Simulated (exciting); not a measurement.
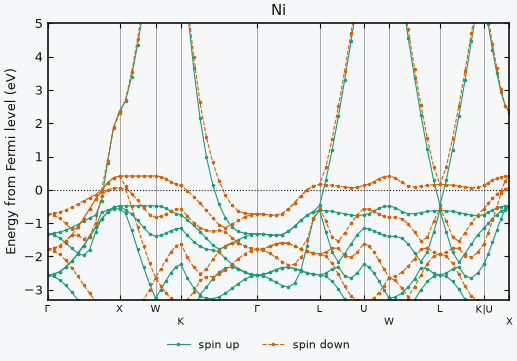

Band structure. Energies are counted from the Fermi level.

> Which Bravais lattice do the labels of the path belong to?

A face-centred cubic lattice: the path Γ–X–W–K–Γ–L–U–W–L–K|U–X runs through the special points of its Brillouin zone.

Calculation on fcc Ni, space group Fm-3m (No. 225), 1 atom in the primitive cell; cubic a = 3.475 Å.

Computed with exciting sodium: RPBE, all-electron LAPW+lo, shipped species files, valence relativity iora*, collinear spin, ferromagnetic start, no spin-orbit coupling, 13×13×13 k mesh, Fermi-Dirac smearing of 0.05 eV.

> Does this material conduct, going by its bands?

A metal: bands cross the Fermi level along this path.

> Which levels at X lie nearest to the Fermi level?

At X the nearest levels lie 0.48 eV below and 0.06 eV above the Fermi level.

> On which lines of the path do bands cross the Fermi level?

Bands cross the Fermi level on Γ–X, X–W, K–Γ, Γ–L, L–U, W–L, L–K and U–X, and not on W–K and U–W.

The run ends ferromagnetic, with 0.63 μB a cell. Bands are joined in order of energy, so crossings between the computed points show as kinks or gaps.

The RPBE band structure behind this took 92 s of wall time on one thread of Arm Neoverse V2. Command: `OMP_NUM_THREADS=1 exciting_smp`. The host was shared with other jobs.
